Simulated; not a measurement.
# Angle-resolved view of monolayer BaHI, part 3 of 4

Wanted: the bands by layer, the work function or ionisation potential, and valence spectra of monolayer BaHI. Spin–orbit coupling is left out of the bands unless a step names it.

DFT, LDA, plane-wave PAW, default files, scalar-relativistic.

So far, gap on the k-mesh (eV): step 2 (the crystal that the slab is cut from) 2.17.

**4. Bands by layer**

The main run: bands along the zone's path, the projected DOS and the planar potential.

Input file input.yaml:

```yaml
crystal:
  lattice:
    - [4.828, 0.0, 0.0]
    - [0.0, 4.828, 0.0]
    - [0.0, 0.0, 20.03488]
  atoms:
    - { symbol: I, position: [0.5, 0.0, 0.6176754511] }
    - { symbol: Ba, position: [0.0, 0.5, 0.5571835787] }
    - { symbol: H, position: [0.5, 0.5, 0.5] }
    - { symbol: H, position: [0.0, 0.0, 0.5] }
    - { symbol: Ba, position: [0.5, 0.0, 0.4428164213] }
    - { symbol: I, position: [0.0, 0.5, 0.3823245489] }
kpoints:
  mp_grid: { grid: [6, 6, 1] }
scf:
  occupations: { method: fermi_dirac, width: 0.02 }
  n_extra_bands: 8
hamiltonian:
  xc: lda
  pseudopotentials: { kind: paw }
output:
  forces: true
  write_potential: true
  volumetric_format: []
  efg: { contact_densities: true }
  dos:
    projected: true
    de: 0.05
    e_range: [-30, 12]
    method: { smearing: { sigma: 0.12, scheme: gaussian } }
  eigenstates:
    kpoints:
      - [0.5, 0.5, 0.0]
      - [0.475, 0.475, 0.0]
      - [0.45, 0.45, 0.0]
      - [0.425, 0.425, 0.0]
      - [0.4, 0.4, 0.0]
      - [0.375, 0.375, 0.0]
      # [... 40 more points ...]
      - [0.5, 0.42857143, 0.0]
      - [0.5, 0.46428571, 0.0]
    e_range: [-8.0, 6.0]
    unfold:
      supercell_matrix: [[1, 0, 0], [0, 1, 0], [0, 0, 1]]
      layers:
        axis: 3
        edges: [0.174695, 0.418522, 0.462697, 0.537303, 0.581478, 0.825305]
```

Launch:

```sh
$ dft run input.yaml --threads 2 --pin off --max-ram 4096MiB --backend cpu --events-out ev --progress --plain --runs-dir out
```

Numbers of over 12 decimals in the logs are rounded to 6 here.

Output:

```text
[...]
Crystal: 6 atoms, lattice volume = 467.005 Å³
Basis set: ecut = 420 eV, 9087 PW (Γ)
Bands: 36, of which v1, the nominal top of the filled ones, is band 28 counted from 1 (27 counted from 0)
Symmetry: 16 space group operations
[...]
k-points: 10 of 36
[...]
SCF iter   1: F=—  HF=-26309.220500 eV  |F-HF|=—  |Δ(HF+E_count)|=         —  Δρ=3.82e-3  dr2=6.51e-2  ethr=1.77e-3  ⟨swp⟩=18.2  Hψ=2756  notcnv=0
[...]
SCF iter   6: F=-26309.204169 eV  HF=-26309.204169 eV  |F-HF|=1.65e-7  |Δ(HF+E_count)|=   4.57e-7  Δρ=4.23e-6  dr2=5.48e-8  ethr=1.79e-10  ⟨swp⟩=19.9  Hψ=3711  notcnv=0
SCF 1 converged in 6 iterations: F = -26309.204169 eV  dr2 = 5.48e-8
  Residual-converged pass: ⟨swp⟩=1.0  Hψ=400  notcnv=0  max |occ|·‖R‖ = 6.9e-9 eV (tolerance 1.0e-8 eV)  dr2=5.48e-8  dr2_onsite=5.77e-9  max |Δocc| = 0.0e0
[...]
SCF converged after 6 iterations
Free energy (F): -26309.204169 eV
[...]
Internal energy: -26309.204169 eV  (E = F + TS)
E sigma→0 (E₀):  -26309.204169 eV
Fermi energy:    0.346477 eV
[...]
--- Forces (eV/Å), atoms counted from 1 ---
  atom   1  I      0.00000000     0.00000000     0.06558774
  atom   2  Ba     0.00000000     0.00000000     0.03737221
  atom   3  H      0.00000000     0.00000000     0.00000000
  atom   4  H      0.00000000     0.00000000    -0.00000000
  atom   5  Ba     0.00000000     0.00000000    -0.03737221
  atom   6  I      0.00000000     0.00000000    -0.06558774
  max |Σ_I F_I| component: 4.10e-28 eV/Å
[...]
atom   1  I  V_zz =    -5.770355   η = 0.0000   by run symmetry: allowed
            electrostatic potential = -8879.966708 V   contact ρ = 1597645.923616 e/Å³
  atom   2  Ba V_zz =    +7.196176   η = 0.0000   by run symmetry: allowed
            electrostatic potential = -9613.436460 V   contact ρ = 2057494.817951 e/Å³
  atom   3  H  V_zz =    -0.092697   η = 0.0000   by run symmetry: allowed
            electrostatic potential = -35.892763 V   contact ρ = 2.570104 e/Å³
  atom   4  H  V_zz =    -0.092697   η = 0.0000   by run symmetry: allowed
            electrostatic potential = -35.892763 V   contact ρ = 2.570104 e/Å³
  atom   5  Ba V_zz =    +7.196176   η = 0.0000   by run symmetry: allowed
            electrostatic potential = -9613.436460 V   contact ρ = 2057494.817951 e/Å³
  atom   6  I  V_zz =    -5.770355   η = 0.0000   by run symmetry: allowed
            electrostatic potential = -8879.966708 V   contact ρ = 1597645.923616 e/Å³
--- Band table (eV; the first three rows and the last of 10) ---
  k-point 0: bands = [... 24 lower, -2.6579, -2.5070, -2.5070, -1.4640, 1.9149, 2.4891, 2.4891, 2.5065, ... 4 higher]
  k-point 1: bands = [... 24 lower, -2.7295, -2.5789, -2.4316, -1.3035, 2.0717, 2.2214, 2.2987, 2.7260, ... 4 higher]
  k-point 2: bands = [... 24 lower, -2.8469, -2.7404, -2.0555, -1.3045, 2.1854, 2.2764, 2.5297, 3.1602, ... 4 higher]
  k-point 9: bands = [... 24 lower, -2.9035, -2.9035, -1.9335, -1.9335, 2.7834, 2.7834, 3.7448, 3.7448, ... 4 higher]
```

Wall time 28 s (2 threads of Arm Neoverse V2, shared host); peak memory 0.87 GiB.

Numbers from this step:

```yaml
free_energy: -26309.2042 eV
fermi_energy: 0.3465 eV
share_of_occupied_states_in_no_projected_shell: 0.0171 of the occupied states in the window
```

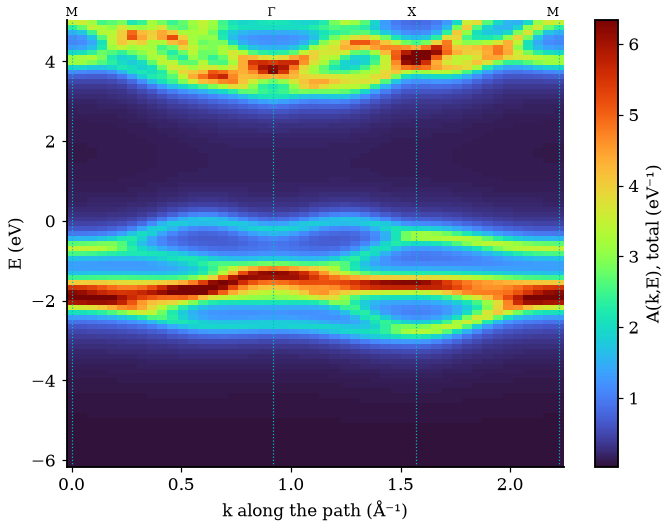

A(k,E), total over k along the path and E. Zero: valence-band maximum.

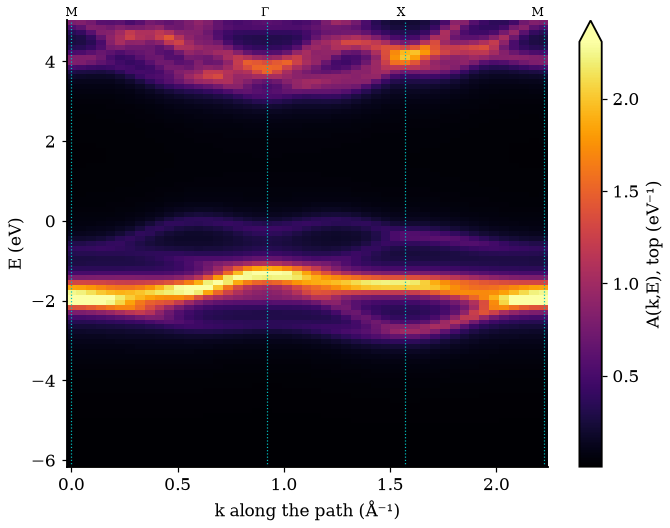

A(k,E), top over k along the path and E. Zero: valence-band maximum.

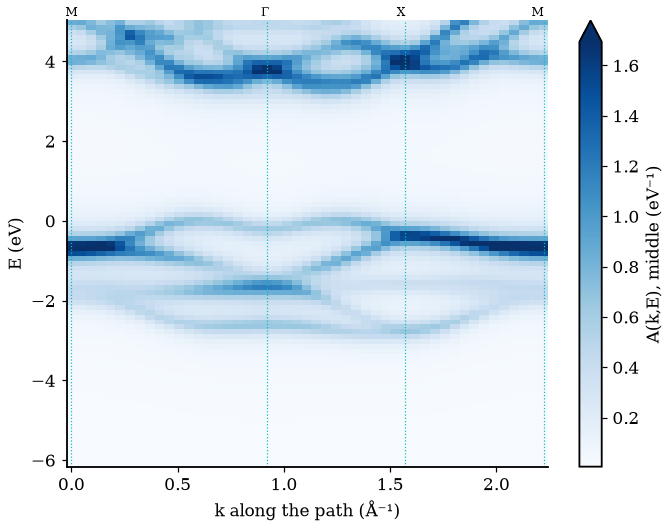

A(k,E), middle over k along the path and E. Zero: valence-band maximum.

Peaks of A(k,E) at the labelled points: for each region the eleven nearest the zero at most, each over 6 % of that point's highest, and the highest may be left out; weight and spread sum the levels within three half widths or 0.3 eV, so near peaks share levels. Peaks of the spectral function, the first 40 of 41 rows:

| point | weight on | E (eV) | A (1/eV) | weight near the peak | rms spread of levels (eV) |
| --- | --- | --- | --- | --- | --- |
| M | total | -1.92 | 7.118 | 6 | 0.148 |
| M | total | -0.68 | 3.482 | 2 | 0 |
| M | total | 4.04 | 3.397 | 2 | 0 |
| M | total | 5 | 3.569 | 2 | 0 |
| M | top | -1.94 | 2.735 | 2.216 | 0.141 |
| M | top | -0.7 | 0.38 | 0.172 | 0 |
| M | top | 4.04 | 0.879 | 0.521 | 0 |
| M | top | 5 | 0.808 | 0.448 | 0 |
| M | middle | -1.68 | 0.448 | 0.346 | 0.149 |
| M | middle | -0.68 | 2.174 | 1.352 | 0 |
| M | middle | 4.04 | 0.899 | 0.532 | 0 |
| M | middle | 5 | 0.873 | 0.49 | 0 |
| Γ | total | -2.6 | 1.954 | 1 | 0 |
| Γ | total | -1.36 | 6.331 | 6 | 0.233 |
| Γ | total | -0.22 | 1.884 | 1 | 0 |
| Γ | total | 3.2 | 2.368 | 4 | 0.251 |
| Γ | total | 3.78 | 6.46 | 5 | 0.116 |
| Γ | total | 4.92 | 2.221 | 2 | 0.202 |
| Γ | top | -2.6 | 0.375 | 0.167 | 0 |
| Γ | top | -1.34 | 2.456 | 2.035 | 0.22 |
| Γ | top | -0.22 | 0.434 | 0.208 | 0 |
| Γ | top | 3.2 | 0.568 | 0.943 | 0.254 |
| Γ | top | 3.8 | 1.576 | 1.215 | 0.112 |
| Γ | top | 4.92 | 0.607 | 0.609 | 0.2 |
| Γ | middle | -2.6 | 0.689 | 0.393 | 0 |
| Γ | middle | -1.64 | 1.219 | 0.841 | 0.12 |
| Γ | middle | -0.22 | 0.62 | 0.367 | 0 |
| Γ | middle | 3.76 | 1.941 | 1.519 | 0.18 |
| Γ | middle | 4.92 | 0.497 | 0.369 | 0.194 |
| X | total | -2.76 | 3.396 | 2 | 0 |
| X | total | -1.6 | 6.532 | 4 | 0.012 |
| X | total | -0.38 | 3.396 | 2 | 0 |
| X | total | 4.12 | 7.103 | 6 | 0.136 |
| X | top | -2.76 | 0.998 | 0.582 | 0 |
| X | top | -1.6 | 2.328 | 1.44 | 0.012 |
| X | top | -0.38 | 0.606 | 0.335 | 0 |
| X | top | 4.16 | 2.059 | 1.628 | 0.125 |
| X | middle | -2.76 | 0.673 | 0.409 | 0 |
| X | middle | -1.58 | 0.386 | 0.202 | 0.01 |
| X | middle | -0.38 | 1.691 | 1.051 | 0 |

The DOS has structure finer than the step of the table below, so its rows give means over 2 eV, whole bins alone (the curve runs from -28.4 to 4.72 eV). Peaks (eV: height): total -26.5: 15.7, -11.6: 19.8, -11.1: 11.4, -1.7: 19.8; Ba 5p -12.3: 6.17, -11.6: 19.1; I 5p -1.7: 17.9; I 5s -12.4: 3.75, -11.1: 6.32; H 1s -2.7: 1.17, -1.8: 1.08, -0.8: 3.14, -0.1: 1.95.

* holds the states left over by the projection beside any projected weight of its own. The DOS by E, zero at the valence-band maximum; means over each step; 7 of 8 lines; values in states/eV/cell:

| E (eV) | total | Ba 5p | I 5p | I 5s | H 1s | Ba 6p/5d* | Ba 6s |
| --- | --- | --- | --- | --- | --- | --- | --- |
| -26 | 2.00 | 2.5e-4 | 0.00915 | 4.4e-4 | 0.0138 | 0 | 0.0195 |
| -24 | 0 | 0 | 0 | 0 | 0 | 0 | 0 |
| -22 | 0 | 0 | 0 | 0 | 0 | 0 | 0 |
| -20 | 0 | 0 | 0 | 0 | 0 | 0 | 0 |
| -18 | 0 | 0 | 0 | 0 | 0 | 0 | 0 |
| -16 | 0 | 0 | 0 | 0 | 0 | 0 | 0 |
| -14 | 0 | 0 | 0 | 0 | 0 | 0 | 0 |
| -12 | 7.68 | 5.71 | 0.0527 | 1.75 | 0.0664 | 0.00429 | 0.0937 |
| -10 | 0.321 | 0.140 | 6.0e-4 | 0.178 | 0.00125 | 2.0e-4 | 0.00154 |
| -8 | 0 | 0 | 0 | 0 | 0 | 0 | 0 |
| -6 | 0 | 0 | 0 | 0 | 0 | 0 | 0 |
| -4 | 0.00534 | 0 | 0.00283 | 6.7e-5 | 0.00110 | 2.2e-4 | 0.00112 |
| -2 | 6.21 | 0 | 5.07 | 0.0153 | 0.554 | 0.277 | 0.286 |
| 0 | 1.79 | 0 | 0.567 | 0.00392 | 1.03 | 0.159 | 0.0280 |
| 2 | 0.00166 | 0 | 0 | 0 | 0 | 0.00164 | 1.6e-5 |

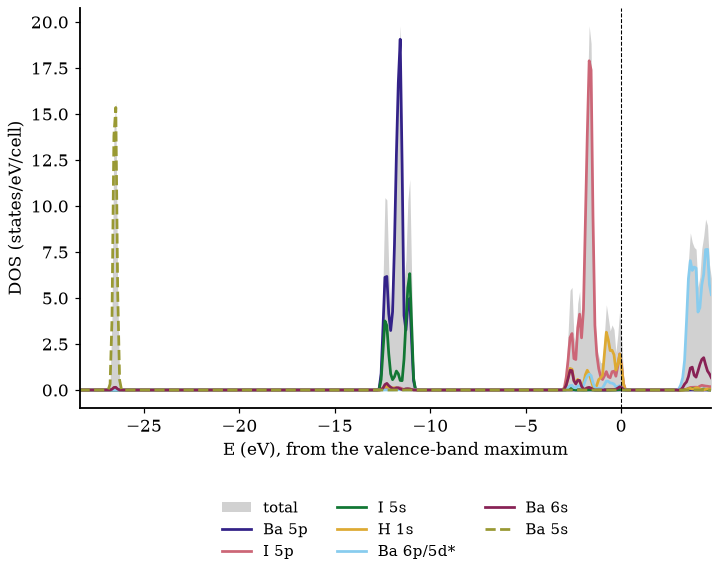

DOS against E.

This run's widths, added to any smearing of the DOS itself: Gaussian 0.1 eV, Lorentzian 0.05 eV. Intensity against binding energy, zero at the valence-band maximum; values in % of the maximum within 13 eV:

| binding energy (eV) | 21.2 eV | 40.8 eV | 900 eV | 1486.7 eV | 9251.7 eV |
| --- | --- | --- | --- | --- | --- |
| 0.0 | 14.6 | 8.76 | 4.57 | 4.44 | 4.06 |
| 2.5 | 17.1 | 9.84 | 7.97 | 7.77 | 7.31 |
| 5.0 | 0.0630 | 0.0487 | 0.0459 | 0.0452 | 0.0444 |
| 7.5 | 0.0196 | 0.0452 | 0.0495 | 0.0491 | 0.0531 |
| 10.0 | - | 0.244 | 0.295 | 0.294 | 0.334 |
| 12.5 | - | 19.4 | 24.6 | 24.5 | 28.9 |
| 15.0 | - | 0.0595 | 0.0686 | 0.0684 | 0.0759 |
| 17.5 | - | 0.0196 | 0.0240 | 0.0239 | 0.0275 |
| 20.0 | - | 0.0102 | 0.0153 | 0.0153 | 0.0193 |
| 22.5 | - | 0.00706 | 0.0184 | 0.0184 | 0.0272 |
| 25.0 | - | 0.0118 | 0.0890 | 0.0890 | 0.148 |
| 27.5 | - | 0.0219 | 0.210 | 0.210 | 0.353 |

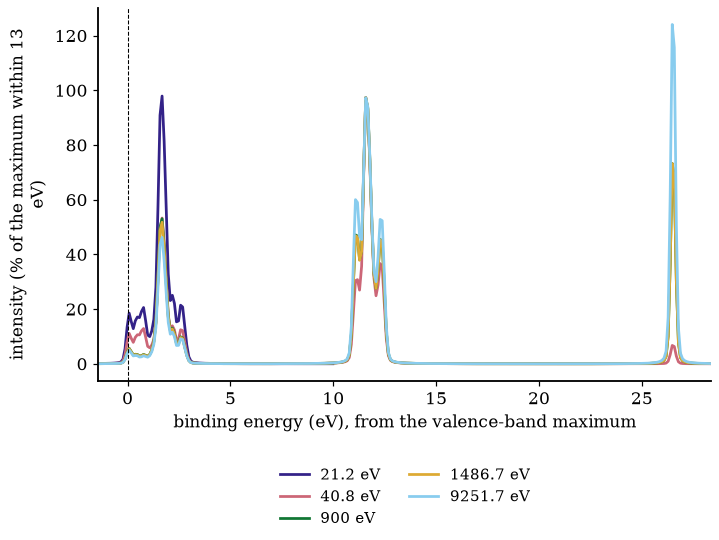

Intensity, plotted against binding energy.

Maxima picked by a test of local sharpness, so broad peaks and shoulders can be missing; peaks within 0.45 eV of a curve's cut are left out. Valence peaks, by row:

| photon energy (eV) | binding energy (eV) | height (% of the maximum within 13 eV) | main shell | its share (%) |
| --- | --- | --- | --- | --- |
| 21.2 | 2.601 | 22.49 | I 5p | 74.06 |
| 21.2 | 2.201 | 25.45 | I 5p | 88.97 |
| 21.2 | 1.651 | 100 | I 5p | 95.63 |
| 21.2 | 0.751 | 20.92 | H 1s | 72.49 |
| 21.2 | 0.451 | 17.26 | H 1s | 64.89 |
| 21.2 | 0.101 | 18.69 | I 5p | 51.08 |
| 40.8 | 26.5 | 7.292 | Ba 5s | 92.29 |
| 40.8 | 12.3 | 37.99 | Ba 5p | 90.44 |
| 40.8 | 11.6 | 100 | Ba 5p | 98.92 |
| 40.8 | 11.1 | 31.96 | Ba 5p | 85.3 |
| 40.8 | 2.601 | 13.09 | I 5p | 68.46 |
| 40.8 | 2.201 | 14.16 | I 5p | 86.03 |
| 40.8 | 1.651 | 54.38 | I 5p | 94.57 |
| 40.8 | 0.751 | 13.14 | H 1s | 76.21 |
| 40.8 | 0.101 | 11.23 | H 1s | 53.42 |
| 900 | 26.5 | 79.46 | Ba 5s | 99.62 |
| 900 | 12.3 | 47.5 | Ba 5p | 70.58 |
| 900 | 11.6 | 100 | Ba 5p | 96.52 |
| 900 | 11.1 | 49.42 | Ba 5p | 53.83 |
| 900 | 2.601 | 10.32 | I 5p | 91.23 |
| 900 | 2.201 | 13.17 | I 5p | 97.12 |
| 900 | 1.651 | 54.39 | I 5p | 99.35 |
| 900 | 0.101 | 5.664 | I 5p | 95.23 |
| 1487 | 26.5 | 79.46 | Ba 5s | 99.63 |
| 1487 | 12.3 | 47.3 | Ba 5p | 70.91 |
| 1487 | 11.6 | 100 | Ba 5p | 96.58 |
| 1487 | 11.1 | 49.08 | Ba 5p | 54.23 |
| 1487 | 2.601 | 10.07 | I 5p | 91.27 |
| 1487 | 2.201 | 12.86 | I 5p | 97.13 |
| 1487 | 1.651 | 53.09 | I 5p | 99.36 |
| 1487 | 0.101 | 5.507 | I 5p | 95.63 |
| 9252 | 26.5 | 134.6 | Ba 5s | 99.76 |
| 9252 | 12.3 | 55.24 | Ba 5p | 59.51 |
| 9252 | 11.6 | 100 | Ba 5p | 94.65 |
| 9252 | 11.1 | 62.87 | I 5s | 58.31 |
| 9252 | 2.601 | 9.591 | I 5p | 85.39 |
| 9252 | 2.201 | 11.7 | I 5p | 95.17 |
| 9252 | 1.651 | 47.42 | I 5p | 99.14 |
| 9252 | 0.051 | 5.028 | I 5p | 93.27 |

From the valence-band maximum. Table of planar mean, electrostatic potential by z:

| z (Å) | planar mean, electrostatic potential (eV) |
| --- | --- |
| 0 | 5.57 |
| 2 | 5.57 |
| 4 | 5.57 |
| 6 | 5.24 |
| 8 | -2.63 |
| 10 | -0.796 |
| 12 | -2.90 |
| 14 | 5.21 |
| 16 | 5.57 |
| 18 | 5.57 |

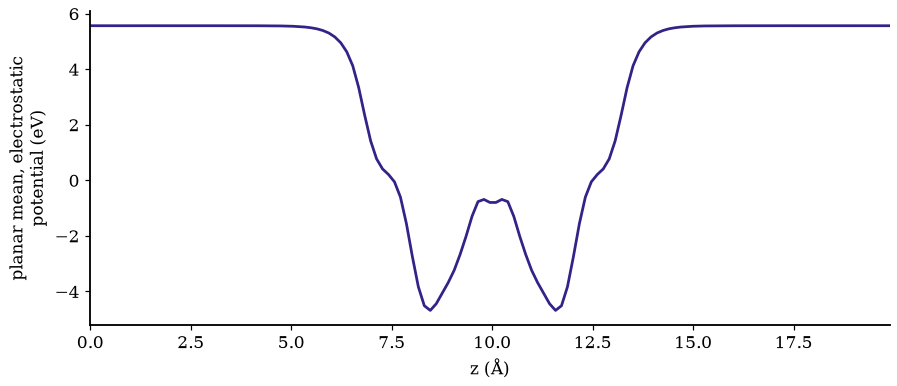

Planar mean, electrostatic potential, plotted against z.

Sums over each group's atoms; left-over states aren't shared out by site. Site centres, by row:

| group | element | shell | occupied states | centre of occupied part (eV) | centre up to the window's top (eV) |
| --- | --- | --- | --- | --- | --- |
| layer 1 | I | 5s | 1.944 | -11.51 | -11.27 |
| layer 1 | I | 5p | 5.706 | -1.805 | -1.682 |
| layer 2 | Ba | 5s | 1.957 | -26.52 | -26.52 |
| layer 2 | Ba | 6s | 0.4299 | -5.504 | 0.6473 |
| layer 2 | Ba | 5p | 5.854 | -11.72 | -11.72 |
| layer 3 | H | 1s | 3.335 | -1.691 | -1.553 |
| inner group | Ba | 5s | 1.957 | -26.52 | -26.52 |
| inner group | Ba | 6s | 0.4299 | -5.504 | 0.6473 |
| inner group | Ba | 5p | 5.854 | -11.72 | -11.72 |
| other layers | I | 5s | 1.944 | -11.51 | -11.27 |
| other layers | I | 5p | 5.706 | -1.805 | -1.682 |

Window up to 4.7 eV. Shell moments, by row:

| element | shell | occupied states an atom | centre of occupied part (eV) | rms width of occupied part (eV) | centre up to the window's top (eV) | rms width up to the window's top (eV) |
| --- | --- | --- | --- | --- | --- | --- |
| I | 5s | 1.944 | -11.51 | 1.131 | -11.27 | 2.224 |
| I | 5p | 5.706 | -1.805 | 1.504 | -1.682 | 1.713 |
| Ba | 5s | 1.957 | -26.52 | 0.08852 | -26.52 | 0.08852 |
| Ba | 6s | 0.4299 | -5.504 | 6.13 | 0.6473 | 5.895 |
| Ba | 5p | 5.854 | -11.72 | 0.3879 | -11.72 | 0.3879 |
| Ba | 6p/5d* | 0.4404 | -1.482 | 1.265 | 3.549 | 1.701 |
| H | 1s | 1.668 | -1.691 | 3.245 | -1.553 | 3.324 |

The spectra weight each projected shell by its atomic cross section (Dirac–Hartree–Slater) and angular factor, for unpolarised light with the analyser at 54.7° from the beam. Broadening, on top of any smearing of the DOS itself: a Gaussian of 0.1 eV and a Lorentzian of 0.05 eV plus 0 times the binding energy (full widths), Fermi edge at 20 K. Each atom is damped by exp[−depth/(λ cos θ)], θ = 45° from the normal, λ from the universal curve. Curves are cut 10 eV under the photon energy, above any shell that the free atom's threshold puts out of reach, or at the lower edge of the window: 10 eV at 21.2 eV, 28.4 eV at 40.8 eV, 28.4 eV at 900 eV, 28.4 eV at 1486.7 eV and 28.4 eV at 9251.7 eV. A star in tables and legends marks shells that hold the states left over by the projection (1.7 % of the filled ones), a stand-in for orbitals that the files don't project on. Dipole terms alone, which is rough above 3 keV; no background, satellites or final-state effects.

Share of each shell in the spectrum's area (%), by photon energy:

| shell | 21.2 eV | 40.8 eV | 900 eV | 1486.7 eV | 9251.7 eV |
| --- | --- | --- | --- | --- | --- |
| I 5s | 0.0 | 2.6 | 11.1 | 11.0 | 15.7 |
| I 5p | 78.9 | 29.2 | 25.8 | 25.4 | 19.7 |
| Ba 5s | 0.0 | 1.6 | 16.2 | 16.3 | 24.1 |
| Ba 5p | 0.0 | 56.5 | 46.4 | 46.8 | 39.9 |
| H 1s | 20.8 | 9.8 | 0.1 | 0.0 | 0.0 |

Cross sections used, in Mb an electron:

| shell | 21.2 eV | 40.8 eV | 900 eV | 1486.7 eV | 9251.7 eV |
| --- | --- | --- | --- | --- | --- |
| I 5s | - | 0.050 | 0.0023 | 9.6e-4 | 2.8e-5 |
| I 5p | 1.9 | 0.19 | 0.0018 | 7.5e-4 | 1.2e-5 |
| Ba 5s | - | 0.039 | 0.0034 | 0.0014 | 4.4e-5 |
| Ba 5p | - | 0.44 | 0.0032 | 0.0014 | 2.4e-5 |
| H 1s | 1.9 | 0.29 | 1.6e-5 | 3.0e-6 | 6.0e-9 |

Regions along c: top from 11.6 to 16.5 Å, middle from 9.3 to 10.8 Å.

States with weight above 0.08 nearest the zero at M of the zone, within the window kept, -2.8 to 5.0 eV (levels that the program groups as degenerate share a row):

| E (eV) | weight, total | weight, top | weight, middle |
| --- | --- | --- | --- |
| -2.00 | 2.00 | 0.83 | 0.07 |
| -1.91 | 2.00 | 0.78 | 0.11 |
| -1.65 | 2.00 | 0.60 | 0.16 |
| -0.68 | 2.00 | 0.17 | 1.35 |
| 4.04 | 2.00 | 0.52 | 0.53 |
| 5.00 | 2.00 | 0.45 | 0.49 |

States with weight above 0.08 nearest the zero at Γ of the zone, within the window kept, -2.8 to 5.0 eV (levels that the program groups as degenerate share a row):

| E (eV) | weight, total | weight, top | weight, middle |
| --- | --- | --- | --- |
| -2.61 | 1.00 | 0.17 | 0.39 |
| -1.91 | 1.00 | 0.30 | 0.07 |
| -1.65 | 1.00 | 0.03 | 0.69 |
| -1.41 | 2.00 | 0.84 | 0.06 |
| -1.25 | 2.00 | 0.86 | 0.02 |
| -0.21 | 1.00 | 0.21 | 0.37 |
| 3.17 | 1.00 | 0.24 | 0.08 |
| 3.74 | 2.00 | 0.30 | 1.00 |
| 3.76 | 1.00 | 0.40 | 0.03 |
| 3.97 | 1.00 | 0.40 | 0.12 |

States with weight above 0.08 nearest the zero at X of the zone, within the window kept, -2.8 to 5.0 eV (levels that the program groups as degenerate share a row):

| E (eV) | weight, total | weight, top | weight, middle |
| --- | --- | --- | --- |
| -2.76 | 2.00 | 0.58 | 0.41 |
| -1.61 | 2.00 | 0.81 | 0.05 |
| -1.58 | 2.00 | 0.63 | 0.15 |
| -0.38 | 2.00 | 0.34 | 1.05 |
| 3.91 | 2.00 | 0.36 | 0.85 |
| 4.11 | 2.00 | 0.62 | 0.38 |
| 4.24 | 2.00 | 0.65 | 0.34 |

The largest force component on a free atom is 0.066 eV/Å. The relaxation held a dispersion term that this run leaves out, so the two needn't agree; the term doesn't enter the levels.

[end of part 3 of 4]

[Logs are printed without paths, hosts, clocks, repeated set-up lines and the standing remarks that a program may print on its own settings, such as how far it seeks lower states.]

[Hosts, paths, dates, database ids (printed as entryN), source tags and the programs' standing remarks are cut or masked in the printed files.]

[Maps of the electrostatic potential energy from the program leave out the sawtooth potential of an applied field or a dipole correction, so their vacuum need not be flat; work functions include it.]
